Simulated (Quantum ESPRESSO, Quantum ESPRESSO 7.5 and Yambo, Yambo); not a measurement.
# Quasiparticle gap of BP (P6_3mc) in Yambo

Wanted: ground state, empty states, screening and self-energy for BP (P6_3mc).

Method: LDA and many-body steps on it, plane waves, in Quantum ESPRESSO 7.5 and Yambo 5.3.0.

### 1. The structure

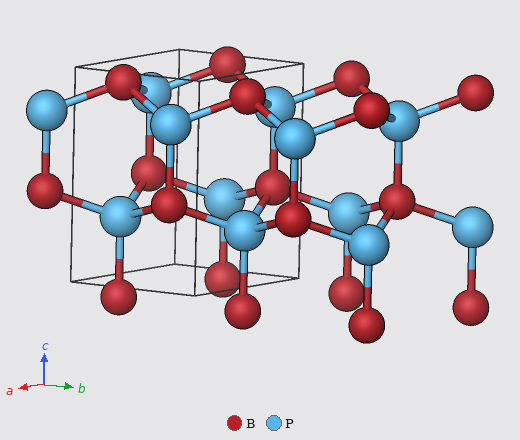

The cell as given, from a free direction (boron red, phosphorus blue). 2×3×1 cells are drawn. Some periodic images of atoms are drawn too.

The cell and positions are those that the Materials Project relaxed with its own functionals (PBE, PBE+U or r2SCAN), kept fixed. This is not the form that BP usually takes at ambient conditions.

### 2. Ground state

This step: Quantum ESPRESSO 7.5; DFT, LDA, plane waves, norm-conserving pseudopotentials.

The ground-state density comes first.

pw.in

```
&control
  calculation = 'scf'
  prefix = 'x'
  outdir = 'o'
  pseudo_dir = 'pseudo'
/
&system
  ibrav = 0
  nat = 4
  ntyp = 2
  ecutwfc = 68.0
  nbnd = 14
  force_symmorphic = .true.
/
&electrons
  conv_thr = 1e-10
  electron_maxstep = 80
  mixing_beta = 0.5
/
ATOMIC_SPECIES
  B 10.81 B.upf
  P 30.974 P.upf
CELL_PARAMETERS angstrom
  3.1883156361 0.0000000000 0.0000000000
  -1.5941578181 2.7611623362 0.0000000000
  0.0000000000 0.0000000000 5.2900735300
ATOMIC_POSITIONS crystal
  B 0.6666666667 0.3333333333 0.5004073400
  B 0.3333333333 0.6666666667 0.0004073400
  P 0.6666666667 0.3333333333 0.8745926600
  P 0.3333333333 0.6666666667 0.3745926600
K_POINTS automatic
  6 6 4 0 0 0
```

The run is started by

```
> OMP_NUM_THREADS=1 mpirun -n 4 pw.x -nk 4 -in pw.in > pw.out
```

Output:

```text
Program PWSCF v.7.5 starts

     This program is part of the open-source Quantum ESPRESSO suite
     for quantum simulation of materials; please cite
         "P. Giannozzi et al., J. Phys.:Condens. Matter 21 395502 (2009);
         "P. Giannozzi et al., J. Phys.:Condens. Matter 29 465901 (2017);
         "P. Giannozzi et al., J. Chem. Phys. 152 154105 (2020);
     in publications or presentations arising from this work. More details at
     Message from routine setup:
     using ibrav=0 with symmetry is DISCOURAGED, use correct ibrav instead

     G-vector sticks info

     bravais-lattice index     =            0
     lattice parameter (alat)  =       6.0250  a.u.
     unit-cell volume          =     314.2762 (a.u.)^3
     number of atoms/cell      =            4
     number of atomic types    =            2
     number of electrons       =        16.00
     number of Kohn-Sham states=           14
     kinetic-energy cutoff     =      68.0000  Ry
     charge density cutoff     =     272.0000  Ry
     scf convergence threshold =      1.0E-10
     mixing beta               =       0.5000
     number of iterations used =            8  plain     mixing
     Exchange-correlation= SLA  PW   NOGX NOGC
                           (   1   4   0   0   0   0   0)

     celldm(1)=   6.025043  celldm(2)=   0.000000  celldm(3)=   0.000000
     celldm(4)=   0.000000  celldm(5)=   0.000000  celldm(6)=   0.000000

     crystal axes: (cart. coord. in units of alat)
               a(1) = (   1.000000   0.000000   0.000000 )
               a(2) = (  -0.500000   0.866025   0.000000 )
               a(3) = (   0.000000   0.000000   1.659206 )

     reciprocal axes: (cart. coord. in units 2 pi/alat)
               b(1) = (  1.000000  0.577350 -0.000000 )
               b(2) = (  0.000000  1.154701  0.000000 )
               b(3) = (  0.000000 -0.000000  0.602698 )
     Pseudo is Norm-conserving + core correction, Zval =  3.0
     Generated using ONCVPSP code by D. R. Hamann
     Using radial grid of 1498 points,  4 beta functions with:
     Pseudo is Norm-conserving + core correction, Zval =  5.0
     Generated using ONCVPSP code by D. R. Hamann
     Using radial grid of 1298 points,  6 beta functions with:
     B                 3.00    10.81000     B ( 1.00)
     P                 5.00    30.97400     P ( 1.00)

      6 Sym. Ops. (no inversion) found

   Cartesian axes

     site n.     atom                  positions (alat units)
         1        B      tau(   1) = (   0.5000000   0.2886751   0.8302790  )
         2        B      tau(   2) = (  -0.0000000   0.5773503   0.0006759  )
         3        P      tau(   3) = (   0.5000000   0.2886751   1.4511297  )
         4        P      tau(   4) = (  -0.0000000   0.5773503   0.6215265  )

     number of k points=    24
                       cart. coord. in units 2pi/alat
        k(    1) = (   0.0000000   0.0000000   0.0000000), wk =   0.0138889
        k(    2) = (   0.0000000   0.0000000   0.1506744), wk =   0.0277778
        k(    3) = (   0.0000000   0.0000000  -0.3013489), wk =   0.0138889
        k(    4) = (   0.0000000   0.1924501   0.0000000), wk =   0.0833333
        k(    5) = (   0.0000000   0.1924501   0.1506744), wk =   0.0833333
        k(    6) = (   0.0000000   0.1924501  -0.3013489), wk =   0.0833333
        k(    7) = (   0.0000000   0.3849002   0.0000000), wk =   0.0833333
        k(    8) = (   0.0000000   0.3849002   0.1506744), wk =   0.0833333
        k(    9) = (   0.0000000   0.3849002  -0.3013489), wk =   0.0833333
        k(   10) = (   0.0000000  -0.5773503   0.0000000), wk =   0.0416667
     [... 12 further rows ...]
        k(   23) = (   0.0000000  -0.3849002   0.1506744), wk =   0.0833333
        k(   24) = (  -0.1666667  -0.4811252   0.1506744), wk =   0.1666667

     Dense  grid:    23789 G-vectors     FFT dimensions: (  32,  32,  54)

     Initial potential from superposition of free atoms

     starting charge      15.9993, renormalised to      16.0000
     Starting wfcs are   16 randomized atomic wfcs

     per-process dynamical memory:    21.0 Mb

     Self-consistent Calculation

     iteration #  1     ecut=    68.00 Ry     beta= 0.50

     total energy              =     -39.73184849 Ry
     estimated scf accuracy    <       0.32552013 Ry

     iteration #  2     ecut=    68.00 Ry     beta= 0.50

     total energy              =     -39.77524112 Ry
     estimated scf accuracy    <       0.02159980 Ry

     iteration #  3     ecut=    68.00 Ry     beta= 0.50

     total energy              =     -39.77739310 Ry
     estimated scf accuracy    <       0.00336253 Ry

     iteration #  4     ecut=    68.00 Ry     beta= 0.50

     total energy              =     -39.77772502 Ry
     estimated scf accuracy    <       0.00009988 Ry

     iteration #  5     ecut=    68.00 Ry     beta= 0.50

     total energy              =     -39.77775498 Ry
     estimated scf accuracy    <       0.00003093 Ry

     iteration #  6     ecut=    68.00 Ry     beta= 0.50

     total energy              =     -39.77775956 Ry
     estimated scf accuracy    <       0.00000021 Ry

     iteration #  7     ecut=    68.00 Ry     beta= 0.50

     total energy              =     -39.77775989 Ry
     estimated scf accuracy    <       0.00000004 Ry

     iteration #  8     ecut=    68.00 Ry     beta= 0.50

     total energy              =     -39.77775990 Ry
     estimated scf accuracy    <          2.7E-09 Ry

     iteration #  9     ecut=    68.00 Ry     beta= 0.50

     total energy              =     -39.77775990 Ry
     estimated scf accuracy    <          2.0E-10 Ry

     iteration # 10     ecut=    68.00 Ry     beta= 0.50

     End of self-consistent calculation

          k = 0.0000 0.0000 0.0000 (  2973 PWs)   bands (ev):

    -6.3716  -3.1297   0.0232   7.2660   7.2660   8.9369   9.3734   9.3734
    12.1030  12.1030  12.5480  12.5828  15.1153  15.1153

          k = 0.0000 0.0000 0.1507 (  2954 PWs)   bands (ev):

    -6.0960  -4.0548   1.4526   7.1086   7.4834   7.4834   8.9042   8.9042
    12.5566  12.5566  12.7187  13.1033  14.5621  14.5621

          k = 0.0000 0.0000-0.3013 (  2966 PWs)   bands (ev):

    -5.2880  -5.2880   4.1447   4.1447   8.0912   8.0912   8.0913   8.0913
    13.0400  13.0400  13.5058  13.5058  13.5058  13.5058

          k = 0.0000 0.1925 0.0000 (  2964 PWs)   bands (ev):

     [... further k-points ...]

     highest occupied, lowest unoccupied level (ev):     9.3734   10.2985

!    total energy              =     -39.77775990 Ry
     estimated scf accuracy    <          7.2E-11 Ry

     The total energy is the sum of the following terms:
     one-electron contribution =      12.92012064 Ry
     hartree contribution      =       2.55772572 Ry
     xc contribution           =     -13.29285616 Ry
     ewald contribution        =     -41.96275010 Ry

     convergence has been achieved in  10 iterations

     XML data file, charge density, pseudopotentials, collected wavefunctions

=------------------------------------------------------------------------------=
   JOB DONE.
=------------------------------------------------------------------------------=
```

The job ended after 4.3 s (4 MPI ranks of Arm Neoverse V1, shared host; peak memory 0.23 GiB).

Numbers from this step:

* total energy: -541.2040 eV
* gap: 0.9250 eV
* k of the valence top: 0, 0, 0
* k of the conduction bottom: 0.3333, 0.3333, 0
* least direct gap: 2.730 eV

The gap is indirect, with the least direct gap 1.80 eV higher.

### 3. Bands along the symmetry lines

The cheap functional maps the bands first; the places of the edges decide which points the dearer methods must see.

pw.in

```
&control
  calculation = 'bands'
  prefix = 'x'
  outdir = 'o'
  pseudo_dir = 'pseudo'
/
&system
  ibrav = 0
  nat = 4
  ntyp = 2
  ecutwfc = 68.0
  nbnd = 14
  force_symmorphic = .true.
/
&electrons
  conv_thr = 1e-9
  electron_maxstep = 80
  diago_full_acc = .true.
  diago_thr_init = 5e-6
/
ATOMIC_SPECIES
  B 10.81 B.upf
  P 30.974 P.upf
CELL_PARAMETERS angstrom
  3.1883156361 0.0000000000 0.0000000000
  -1.5941578181 2.7611623362 0.0000000000
  0.0000000000 0.0000000000 5.2900735300
ATOMIC_POSITIONS crystal
  B 0.6666666667 0.3333333333 0.5004073400
  B 0.3333333333 0.6666666667 0.0004073400
  P 0.6666666667 0.3333333333 0.8745926600
  P 0.3333333333 0.6666666667 0.3745926600
K_POINTS crystal
  75
  0.00000000 0.00000000 0.00000000 1
  0.06250000 0.00000000 0.00000000 1
  0.12500000 0.00000000 0.00000000 1
  0.18750000 0.00000000 0.00000000 1
  0.25000000 0.00000000 0.00000000 1
  0.31250000 0.00000000 0.00000000 1
  0.37500000 0.00000000 0.00000000 1
  0.43750000 0.00000000 0.00000000 1
  0.50000000 0.00000000 0.00000000 1
  0.47916667 0.04166667 0.00000000 1
  0.45833333 0.08333333 0.00000000 1
  0.43750000 0.12500000 0.00000000 1
  0.41666666 0.16666666 0.00000000 1
  0.39583333 0.20833333 0.00000000 1
  0.37500000 0.25000000 0.00000000 1
  0.35416666 0.29166666 0.00000000 1
  0.33333333 0.33333333 0.00000000 1
  0.29166666 0.29166666 0.00000000 1
  0.25000000 0.25000000 0.00000000 1
  0.20833333 0.20833333 0.00000000 1
  0.16666666 0.16666666 0.00000000 1
  0.12500000 0.12500000 0.00000000 1
  0.08333333 0.08333333 0.00000000 1
  0.04166667 0.04166667 0.00000000 1
  0.00000000 0.00000000 0.00000000 1
  0.00000000 0.00000000 0.06250000 1
  0.00000000 0.00000000 0.12500000 1
  0.00000000 0.00000000 0.18750000 1
  0.00000000 0.00000000 0.25000000 1
  0.00000000 0.00000000 0.31250000 1
  0.00000000 0.00000000 0.37500000 1
  0.00000000 0.00000000 0.43750000 1
  0.00000000 0.00000000 0.50000000 1
  0.06250000 0.00000000 0.50000000 1
  0.12500000 0.00000000 0.50000000 1
  0.18750000 0.00000000 0.50000000 1
  0.25000000 0.00000000 0.50000000 1
  0.31250000 0.00000000 0.50000000 1
  0.37500000 0.00000000 0.50000000 1
  0.43750000 0.00000000 0.50000000 1
  0.50000000 0.00000000 0.50000000 1
  0.47916667 0.04166667 0.50000000 1
  0.45833333 0.08333333 0.50000000 1
  0.43750000 0.12500000 0.50000000 1
  0.41666666 0.16666666 0.50000000 1
  0.39583333 0.20833333 0.50000000 1
  0.37500000 0.25000000 0.50000000 1
  0.35416666 0.29166666 0.50000000 1
  0.33333333 0.33333333 0.50000000 1
  0.29166666 0.29166666 0.50000000 1
  0.25000000 0.25000000 0.50000000 1
  0.20833333 0.20833333 0.50000000 1
  0.16666666 0.16666666 0.50000000 1
  0.12500000 0.12500000 0.50000000 1
  0.08333333 0.08333333 0.50000000 1
  0.04166667 0.04166667 0.50000000 1
  0.00000000 0.00000000 0.50000000 1
  0.50000000 0.00000000 0.50000000 1
  0.50000000 0.00000000 0.43750000 1
  0.50000000 0.00000000 0.37500000 1
  0.50000000 0.00000000 0.31250000 1
  0.50000000 0.00000000 0.25000000 1
  0.50000000 0.00000000 0.18750000 1
  0.50000000 0.00000000 0.12500000 1
  0.50000000 0.00000000 0.06250000 1
  0.50000000 -0.00000000 0.00000000 1
  0.33333333 0.33333333 0.50000000 1
  0.33333333 0.33333333 0.43750000 1
  0.33333333 0.33333333 0.37500000 1
  0.33333333 0.33333333 0.31250000 1
  0.33333333 0.33333333 0.25000000 1
  0.33333333 0.33333333 0.18750000 1
  0.33333333 0.33333333 0.12500000 1
  0.33333333 0.33333333 0.06250000 1
  0.33333333 0.33333333 0.00000000 1
```

Output:

```text
[banner, memory and clock lines left out]
Program PWSCF v.7.5 starts

     Atomic positions and unit cell read from directory:
     o/x.save/

     Message from routine setup:
     using ibrav=0 with symmetry is DISCOURAGED, use correct ibrav instead

     G-vector sticks info

     bravais-lattice index     =            0
     lattice parameter (alat)  =       6.0250  a.u.
     unit-cell volume          =     314.2762 (a.u.)^3
     number of atoms/cell      =            4
     number of atomic types    =            2
     number of electrons       =        16.00
     number of Kohn-Sham states=           14
     kinetic-energy cutoff     =      68.0000  Ry
     charge density cutoff     =     272.0000  Ry
     Exchange-correlation= SLA  PW   NOGX NOGC
                           (   1   4   0   0   0   0   0)

     celldm(1)=   6.025043  celldm(2)=   0.000000  celldm(3)=   0.000000
     celldm(4)=   0.000000  celldm(5)=   0.000000  celldm(6)=   0.000000

     crystal axes: (cart. coord. in units of alat)
               a(1) = (   1.000000   0.000000   0.000000 )
               a(2) = (  -0.500000   0.866025   0.000000 )
               a(3) = (   0.000000   0.000000   1.659206 )

     reciprocal axes: (cart. coord. in units 2 pi/alat)
               b(1) = (  1.000000  0.577350 -0.000000 )
               b(2) = (  0.000000  1.154701  0.000000 )
               b(3) = (  0.000000 -0.000000  0.602698 )
     Pseudo is Norm-conserving + core correction, Zval =  3.0
     Generated using ONCVPSP code by D. R. Hamann
     Using radial grid of 1498 points,  4 beta functions with:
     Pseudo is Norm-conserving + core correction, Zval =  5.0
     Generated using ONCVPSP code by D. R. Hamann
     Using radial grid of 1298 points,  6 beta functions with:
     B                 3.00    10.81000     B ( 1.00)
     P                 5.00    30.97400     P ( 1.00)

      6 Sym. Ops. (no inversion) found

   Cartesian axes

     site n.     atom                  positions (alat units)
         1        B      tau(   1) = (   0.5000000   0.2886751   0.8302790  )
         2        B      tau(   2) = (  -0.0000000   0.5773503   0.0006759  )
         3        P      tau(   3) = (   0.5000000   0.2886751   1.4511297  )
         4        P      tau(   4) = (  -0.0000000   0.5773503   0.6215265  )

     number of k points=    75
                       cart. coord. in units 2pi/alat
        k(    1) = (   0.0000000   0.0000000   0.0000000), wk =   0.0266667
        k(    2) = (   0.0625000   0.0360844   0.0000000), wk =   0.0266667
        k(    3) = (   0.1250000   0.0721688   0.0000000), wk =   0.0266667
[...]
[... 63 further rows ...]
        k(   74) = (   0.3333333   0.5773503   0.0376686), wk =   0.0266667
        k(   75) = (   0.3333333   0.5773503   0.0000000), wk =   0.0266667

     Dense  grid:    23789 G-vectors     FFT dimensions: (  32,  32,  54)

     The potential is recalculated from file :
     o/x.save/charge-density

     Starting wfcs are   16 randomized atomic wfcs

     Band Structure Calculation

     End of band structure calculation

          k = 0.0000 0.0000 0.0000 (  2973 PWs)   bands (ev):

    -6.3716  -3.1297   0.0232   7.2660   7.2660   8.9370   9.3735   9.3735
    12.1030  12.1030  12.5480  12.5828  15.1153  15.1154

          k = 0.0625 0.0361 0.0000 (  2979 PWs)   bands (ev):

    -6.3082  -3.0711   0.0784   6.8283   7.1203   8.8392   9.0272   9.2484
    12.0419  12.3014  12.6526  12.9523  15.1196  15.3524

          k = 0.1250 0.0722 0.0000 (  2965 PWs)   bands (ev):

    -6.1189  -2.8971   0.2415   5.8073   6.7598   8.1590   8.5597   8.9296
    11.8171  12.7922  12.8759  13.8616  15.0503  15.9951

[...]
k = 0.3333 0.5774 0.0377 (  2979 PWs)   bands (ev):

    -2.0164  -2.0164   1.8633   1.9973   1.9973   4.4515   4.4515   4.5117
    10.3825  16.2558  16.2558  16.9546  17.3089  17.3089

          k = 0.3333 0.5774 0.0000 (  2982 PWs)   bands (ev):

    -2.0257  -2.0257   1.8465   2.0747   2.0747   4.3503   4.3503   4.5601
    10.2985  16.6458  16.6458  16.9635  17.2969  17.2970

     XML data file, pseudopotentials, collected wavefunctions
```

Run time: 4.9 s. Hardware: 4 MPI ranks; peak memory 0.21 GiB; 19 s of CPU time.

This step gave:

```yaml
gap: 0.9250 eV
k_of_the_valence_top: 0, 0, 0
k_of_the_conduction_bottom: 0.3333, 0.3333, 0
least_direct_gap: 2.729 eV
```

The gap is 0.925 eV, as in the run before at this level.

Electronic bands along the path, in eV, zero at the top of the highest filled band; v1 is the highest filled band, c1 the lowest empty one:

```csv
point,v4,v3,v2,v1,c1,c2,c3,c4
Γ,-2.11,-0.44,0.00,0.00,2.73,2.73,3.17,3.21
M,-6.41,-4.34,-4.25,-2.06,1.13,3.70,4.45,4.66
K,-7.30,-5.02,-5.02,-4.81,0.93,7.27,7.27,7.59
Γ,-2.11,-0.44,0.00,0.00,2.73,2.73,3.17,3.21
A,-1.28,-1.28,-1.28,-1.28,3.67,3.67,4.13,4.13
L,-3.44,-3.44,-3.32,-3.32,2.12,2.12,2.67,2.67
H,-6.50,-6.50,-2.85,-2.85,3.13,3.13,4.78,4.78
A,-1.28,-1.28,-1.28,-1.28,3.67,3.67,4.13,4.13
jump to L,-3.44,-3.44,-3.32,-3.32,2.12,2.12,2.67,2.67
M,-6.41,-4.34,-4.25,-2.06,1.13,3.70,4.45,4.66
jump to H,-6.50,-6.50,-2.85,-2.85,3.13,3.13,4.78,4.78
K,-7.30,-5.02,-5.02,-4.81,0.93,7.27,7.27,7.59
```

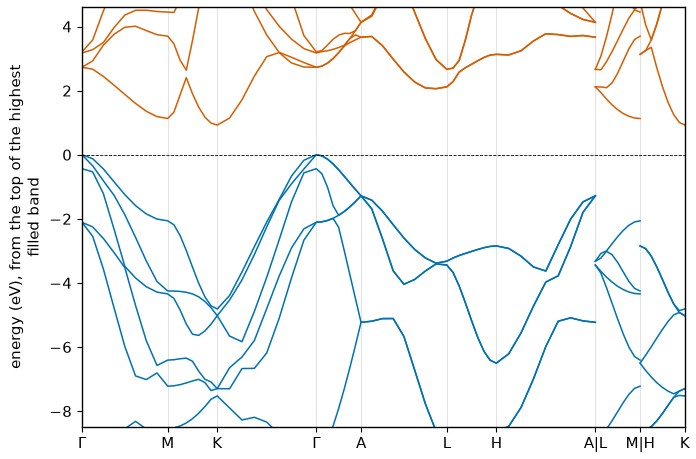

Electronic bands along the path; lines of filled and empty bands in two colours.

(Continued in part 2 of 3.)

[Paths, hosts, dates, memory and timing lines, banners, echoed tables and standing remarks are left out of the program output.]

[Logs are printed without paths, hosts, clocks, repeated set-up lines and the standing remarks that a program may print on its own settings, such as how far it seeks lower states.]

[Runs of the session that timed out or met a known fault of the program may be left out.]

[Hosts, paths, dates, database ids (printed as entryN), source tags and the programs' standing remarks are cut or masked in the printed files.]
